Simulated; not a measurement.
# Ca_Al (0) in a 80-atom cell of Al2O3 (R-3c), part 2 of 2

Wanted: the geometry of Ca_Al at charge 0 in Al2O3 (R-3c), and the states that it brings. We take a cell of 80 host atoms with 1 Al taken out and 1 Ca put in.

Plane-wave PAW DFT, PBEsol; relaxation and single points of a defect supercell.

So far: The structure; Relaxation, PBEsol.

## 2. Relaxation, PBEsol (continued)

Level of this step: plane-wave PAW DFT, PBEsol; relaxation of all atoms of a defect supercell; PAW set soft_1.

Relaxation path:

```csv
step,energy less that of the first step (eV),largest force component (eV/Å)
1,0.0000,6.7640
2,-4.3188,2.7756
3,-5.7106,0.7579
4,-5.8535,0.2706
5,-5.8799,0.1165
6,-5.8820,0.0240
7,-5.8822,0.0097
```

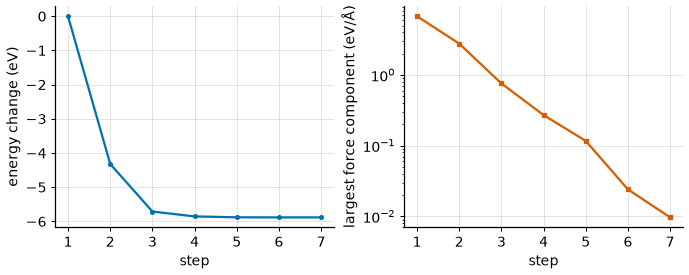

Energy and largest force along the relaxation.

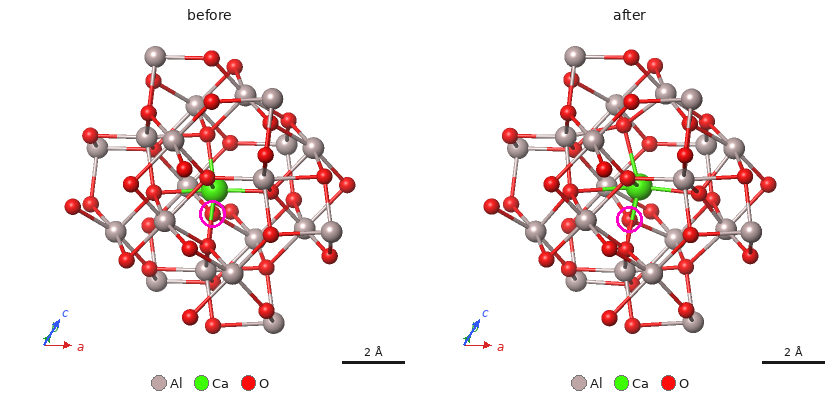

Before and after: the atoms that start within 5 Å of the centre. O26, which moves most, is ringed if it is among them.

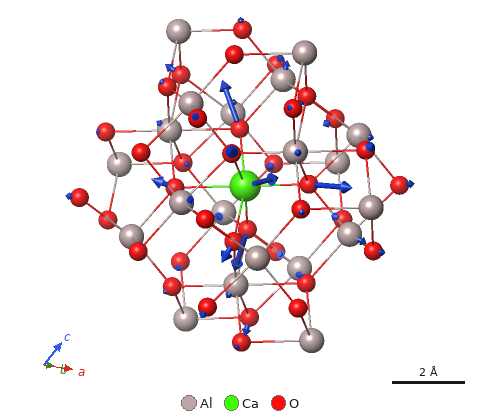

Displacements in the relaxation from the typed sites near the centre, exaggerated, the mean shift taken out; the longest in the cell stands for 0.32 Å.

The atoms that moved most (Å, from the sites as typed, ahead of the random displacement, the mean shift of all atoms taken out):

```csv
atom,dx,dy,dz,length
O26,-0.150,0.283,0.039,0.323
O20,-0.169,-0.270,0.039,0.321
O49,0.317,-0.012,0.039,0.320
Ca2,-0.001,0.001,0.258,0.258
O25,-0.077,-0.050,-0.087,0.127
O47,-0.004,0.092,-0.087,0.127
O18,0.081,-0.042,-0.087,0.126
O76,-0.065,-0.042,-0.027,0.082
```

The largest force component ends at 0.0097 eV/Å, within the tolerance of 0.02 eV/Å. The energy fell by 5.88 eV, counted from the randomly displaced start.

Neighbours of Ca2 at the end:

```csv
atom,distance (Å)
O49,2.075
O20,2.075
O26,2.075
O25,2.272
O47,2.272
O18,2.273
Al1,2.856
Al33,2.891
Al63,2.892
Al53,2.892
```

## 3. Single point on the relaxed structure

The relaxed structure is kept and the sampling changed to a 2×2×2 shifted mesh. This run also reports how far each state near the gap is spread, and the spin density at the nuclei.

The sampling is now a 2×2×2 shifted mesh.

q0_M1.point/input.yaml

```yaml
crystal:
  checkpoint: "../q0_M1.relax.run"
  host: checkpoint
basis:
  ecutwfc: 420
  xc_grid: 2
hamiltonian:
  xc: pbesol
  pseudopotentials: { kind: paw, paw: { folder: soft_1 }, xc_functional: pbe }
kpoints:
  mp_grid: { grid: [2, 2, 2], shift: [0.5, 0.5, 0.5] }
magnetization:
  spin_polarized: true
  initial_magnetization: 1
  spin_locking: { lock_magnetization: hard }
scf:
  occupations: { method: fermi_dirac, width: 0.01 }
  max_iter: 80
output:
  forces: true
  eigenvalues: true
  charged_corrections:
    epsilon: [3.29, 3.29, 3.26]
    static_epsilon: [9.66, 9.66, 11.75]
    defect_position: [0.426023, 0.426023, 0.426023]
  eigenstates: { localisation: true }
  populations: true
  efg: {}
  band_densities: [{ bands: [v1, v1] }, { bands: [c1, c1] }]
  write_density: true
  write_potential: true
  volumetric_format: npy
  elf: true
checkpoint:
  read: "../q0_M1.relax.run"
  write: "../q0_M1.point.run"
  compress: false
  write_wavefunctions: false
  write_every: 100000
```

Run with:

```sh
$ dft run input.yaml --threads 4 --pin off --max-ram 7536MiB --backend cpu --events-out ev --progress --plain --runs-dir out
```

Numbers of over 12 decimals in the logs are rounded to 6 here.

Output:

```text
[...]
crystal.checkpoint: the structure is that of <dir>, a `relax` run, at its step 7: its result, under pbesol at a charge of 0 e; 80 atoms read, 0 with a starting moment; crystal.structure_sha256 for this input is
[...]
Crystal: 80 atoms, lattice volume = 684.717 Å³
Basis set: ecut = 420 eV, 13355 PW (Γ), exchange–correlation on 144×144×144 points (8 copies of the dense FFT grid, shifted against one another)
Bands: 276, of which v1, the nominal top of the filled ones, is band 196 counted from 1 (195 counted from 0)
Symmetry: 1 space group operations
[...]
k-points: 4 of 8 (time reversal used)
[...]
Stability of the state it starts from, as read at its close in the collinear treatment: not read negative (Ritz values of 1 − χ₀K, real part plus size of imaginary part, from 0.99 to 1.1, by its mixing steps under no symmetry); [...]
Starting moments: Σ|m| = 1 μB on 80 of 80 sites; this step starts from the density that it was given
[...]
iter 1 solved again at ethr=1.29e-6 eV; its pass at ethr=3.10e-3 eV (dr2=5.02e-3 eV) is discarded
[...]
SCF iter  11: F=-45095.763425 eV  HF=-45095.763425 eV  |F-HF|=1.29e-9  |Δ(HF+E_count)|=   2.58e-9  Δρ=3.92e-7 (↑2.14e-7 ↓3.92e-7)  dr2=2.10e-9  dr2_m=1.49e-10  M=1.000 μB ∫|m|=1.073 μB  ethr=1.77e-12  ⟨swp⟩=6.1  Hψ=8760  notcnv=0
SCF 1 converged in 11 iterations: F = -45095.763425 eV  dr2 = 2.10e-9
[...]
SCF converged after 11 iterations
[...]
Magnetization: 1.0000 μB (196.0000 up, 195.0000 down)
Absolute magnetization: 1.0742 μB (∫|ρ↑−ρ↓|, with the PAW one-centre terms)
[...]
Per-site moments (μB) at R_I (Å): [(-0.000455212, 0.776451), (0.012961, 0.855925), (-6.946525331776952e-5, 0.767650), [... 77 left out ...]
Free energy (F): -45095.763425 eV
[...]
Internal energy: -45095.757551 eV  (E = F + TS)
E sigma→0 (E₀):  -45095.760488 eV
Entropy (-TS):   -0.005874 eV (-0.073 meV/atom)
Fermi energy:    7.889962 (↑ 10.919153, ↓ 7.889962) eV
[...]
--- Forces (eV/Å), atoms counted from 1 ---
  atom   1  Al     0.00177976     0.00117134     0.05417155
  atom   2  Ca     0.00415878     0.00090840    -0.03984677
  [... 15 atoms left out ...]
  atom  18  O     -0.01440555    -0.01920098     0.00713943
  [... 1 atom left out ...]
  atom  20  O     -0.03210068     0.00425878    -0.00427242
  [... 4 atoms left out ...]
  atom  25  O     -0.00942257     0.02154361     0.00676694
  atom  26  O      0.01780178     0.01752344    -0.00149762
  [... 6 atoms left out ...]
  atom  33  Al     0.00457849     0.02036034    -0.01282707
  [... 13 atoms left out ...]
  atom  47  O      0.02141114    -0.00152362     0.00731363
  [... 1 atom left out ...]
  atom  49  O      0.01449907    -0.02549397    -0.00525056
  [... 3 atoms left out ...]
  atom  53  Al    -0.02305791    -0.01164690    -0.01822178
  [... 27 atoms left out ...]
  max |Σ_I F_I| component: 1.60e-5 eV/Å
--- PAW observables at the nuclei: V_zz in 10²¹ V/m², potentials from the cell's mean, atoms counted from 1 ---
  atom   1  Al V_zz =    +0.433374   η = 0.0013   by run symmetry: allowed
            electrostatic potential = -1231.820002 V   contact ρ = 10081.584189 e/Å³   contact ρ_s (e/Å³): all electrons -0.021772, valence -0.022175
  atom   2  Ca V_zz =    +3.291084   η = 0.0165   by run symmetry: allowed
[...]
atom  18  O  V_zz =    -3.884716   η = 0.7672   by run symmetry: allowed
[...]
atom  20  O  V_zz =    +3.189040   η = 0.5188   by run symmetry: allowed
[...]
atom  25  O  V_zz =    -3.930373   η = 0.7602   by run symmetry: allowed
[...]
atom  26  O  V_zz =    +3.148046   η = 0.4837   by run symmetry: allowed
[...]
atom  33  Al V_zz =    +0.619235   η = 0.7722   by run symmetry: allowed
[...]
atom  47  O  V_zz =    -3.921684   η = 0.7621   by run symmetry: allowed
[...]
atom  49  O  V_zz =    +3.201422   η = 0.5369   by run symmetry: allowed
[...]
atom  53  Al V_zz =    +0.613601   η = 0.7839   by run symmetry: allowed
[...]
--- Band table (eV; the first three rows and the last of 8) ---
[...]
[... further k-points left out ...]
--- Löwdin populations: 80 sites ---
  site symbol       q [e]    m [muB]
     0     Al      1.7885    -0.0028
     1     Ca      8.1301     0.0083
  [... 15 atoms left out ...]
    17      O      6.8194     0.0594
  [... 1 atom left out ...]
    19      O      6.8317     0.1197
  [... 4 atoms left out ...]
    24      O      6.8203     0.0577
    25      O      6.8296     0.1239
  [... 6 atoms left out ...]
    32     Al      1.7781    -0.0042
  [... 13 atoms left out ...]
    46      O      6.8201     0.0580
  [... 1 atom left out ...]
    48      O      6.8327     0.1178
  [... 3 atoms left out ...]
    52     Al      1.7781    -0.0042
  [... 27 atoms left out ...]
  spilling = 0.008310 (of n_electrons = 391.000000)
--- Band densities, each state counted as filled ---
  window                                       electrons  max residual (eV)  cut levels
  bands: [v1, v1]                    1.000000 + 1.000000             2.9e-6           0
  bands: [c1, c1]                    1.000000 + 1.000000             3.6e-5           0
```

It took 3.3 min on 4 threads of Arm Neoverse V1, shared host; peak memory 4 GiB; 13 min of CPU time.

Under PBEsol at a 2×2×2 shifted mesh the largest force component on this structure is 0.05 eV/Å.

States next to the filling edge at the first k-point, on the run's own zero (eigenstates.tsv). The participation number counts the atoms that a state is spread over, of 80; bands count from 0.

```csv
spin,band,energy (eV),occupation,participation,largest share on,share
down,188,7.417,1.00,39.9,O35,0.05
down,189,7.458,1.00,42.0,O59,0.05
down,190,7.482,1.00,25.5,O49,0.09
down,191,7.578,1.00,24.8,O18,0.09
down,192,7.594,1.00,43.1,O47,0.05
down,193,7.721,1.00,15.2,O47,0.13
down,194,7.904,0.20,16.5,O49,0.10
down,195,7.954,0.00,16.6,O26,0.11
down,196,14.075,0.00,78.3,O38,0.02
down,197,15.536,0.00,77.1,O38,0.02
down,198,15.934,0.00,5.3,Ca2,0.42
up,190,7.427,1.00,41.9,O59,0.05
up,191,7.479,1.00,29.8,O47,0.06
up,192,7.551,1.00,44.1,O6,0.04
up,193,7.620,1.00,14.3,O18,0.14
up,194,7.733,1.00,25.2,O47,0.07
up,195,7.774,1.00,21.4,O49,0.08
up,196,14.065,0.00,78.3,O38,0.02
up,197,15.524,0.00,77.1,O38,0.02
up,198,15.923,0.00,5.3,Ca2,0.42
up,199,15.932,0.00,3.8,Ca2,0.50
up,200,15.938,0.00,3.8,Ca2,0.50
```

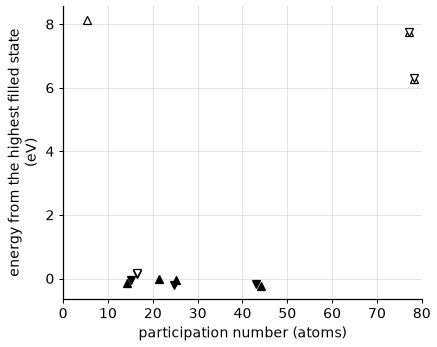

States next to the filling edge at the first k-point: energy against spread. Filled marks are occupied, open marks empty; triangles up and down are the spins.

Valence electrons by atom (Löwdin), nearest atoms first, with the excess over far atoms of the same element, which can also hold differences between inequivalent host sites (the log counts sites from 0):

```csv
atom,distance from the centre (Å),electrons,excess
Ca2,0.26,8.130,-
O18,2.08,6.819,0.047
O47,2.09,6.820,0.048
O25,2.09,6.820,0.048
O49,2.16,6.833,0.061
O20,2.17,6.832,0.060
O26,2.17,6.830,0.058
Al1,2.59,1.789,0.045
```

The largest moments in the atoms' spheres: O26 0.10, O20 0.10, O49 0.09, O79 0.08, O76 0.07, O80 0.07 μB.

Isotropic hyperfine couplings from the contact spin densities (Fermi contact term with core polarisation, no dipolar part), the largest:

```csv
atom,isotope,distance from the centre (Å),contact spin density (e/Å³),A (MHz)
Al71,27Al,5.77,-0.0770,-13.3
Al63,27Al,2.84,-0.0344,-5.9
Al53,27Al,2.83,-0.0336,-5.8
Al33,27Al,2.83,-0.0336,-5.8
Al64,27Al,3.54,-0.0326,-5.6
Al34,27Al,3.54,-0.0317,-5.5
Al54,27Al,3.54,-0.0312,-5.4
O26,17O,2.17,0.0535,-4.8
O20,17O,2.17,0.0511,-4.6
O49,17O,2.16,0.0499,-4.5
```

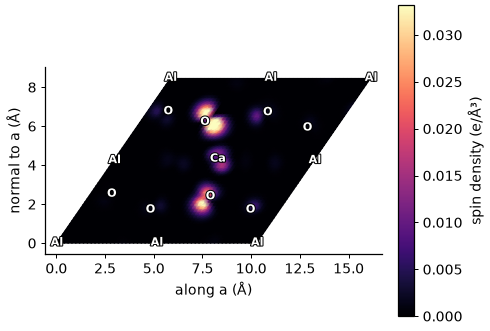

Spin density in the ac plane at fractional y = 0.426, through the centre, with atoms of Ca and O and Al within 0.45 Å of it.

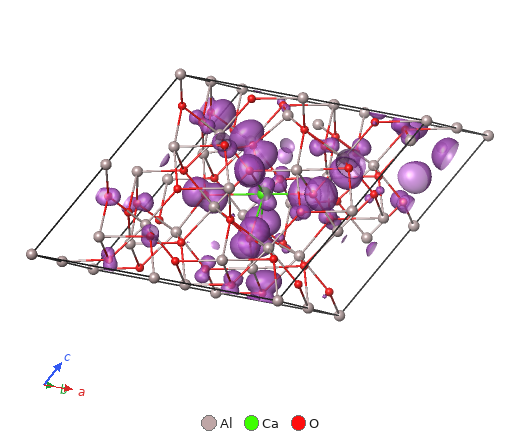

Surface of spin density = 0.0087 e/Å³, which holds about 70 % of the integral of its size. Bonds to atoms that aren't drawn are left out.

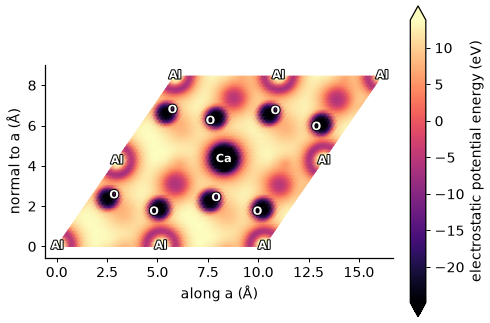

Electrostatic potential energy in the ac plane at fractional y = 0.426, through the centre, with atoms of Ca and O and Al within 0.45 Å of it. With pseudopotentials it is smooth inside the atoms' cores, unlike the true potential.

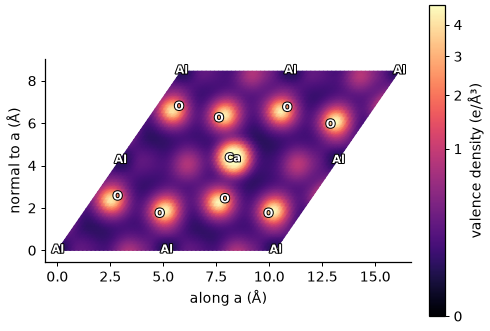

Valence density in the ac plane at fractional y = 0.426, through the centre, with atoms of Ca and O and Al within 0.45 Å of it. It is the smooth field of the valence electrons, not physical close to the nuclei. The colour scale is stretched toward low values.

From the caveats of place-levels on the PBEsol run of this state at a 2×2×2 shifted mesh, each cut to its opening words:

- charge 0 (1 μB): its alignment with the host at atomic sites is doubtful: the mean over the far sites moves by -0.0662 eV from their farther parts to their nearer, more than [...]
- charge 0 (1 μB): its displacements don't fall off away from the defect: farther atoms stand 0.015 Å off the host's places

## 4. What came out

| Item | Value |
| --- | --- |
| charge | 0 |
| total moment | 1.00 μB, locked in the input |
| energy gained in the first finished relaxation of this state as set up | 5.88 eV, from the randomly displaced start |
| largest displacement from the ideal sites | 0.32 Å |
| neighbours of Ca2 | O 2.07, O 2.07, O 2.08, O 2.27, O 2.27, O 2.27 Å |
| move of Ca2 off its site | 0.26 Å |
| states at the filling edge | filled in part |
| largest moment in an atom's sphere | 0.10 μB on O26; 2 others come within a tenth of that |

**Reading.** At charge 0 the cell relaxes by 5.88 eV from its start (a figure that depends in part on that start) in its first finished relaxation; after the last one (PBEsol) atoms stand up to 0.32 Å from the ideal sites. place-levels (PBEsol) holds charge 0 at 1 μB, and puts (+1/0) at 0.02 eV and (0/−1) at 0.54 eV above the valence top, with a gap of 6.04 eV. The energy fell by 5.882 eV from the randomly displaced start; against the sites as typed, O26 ends farthest off, by 0.32 Å, once the mean shift is taken out. Under PBEsol at a 2×2×2 shifted mesh, some levels at the filling edge are filled in part, under a smearing of 0.01 eV. Keep in mind: PBEsol makes the gap too small and tends to spread out bound carriers.

[Logs are printed without paths, hosts, clocks, repeated set-up lines and the standing remarks that a program may print on its own settings, such as how far it seeks lower states.]

[Hosts, paths, dates, database ids (printed as entryN), source tags and the programs' standing remarks are cut or masked in the printed files.]

[A defect's name tells the site on which it was built; relaxed atoms can leave that site.]

[For some hosts the program warned that the k-mesh of the response run may be too coarse for force constants and the static dielectric constant; such warnings are not shown here.]
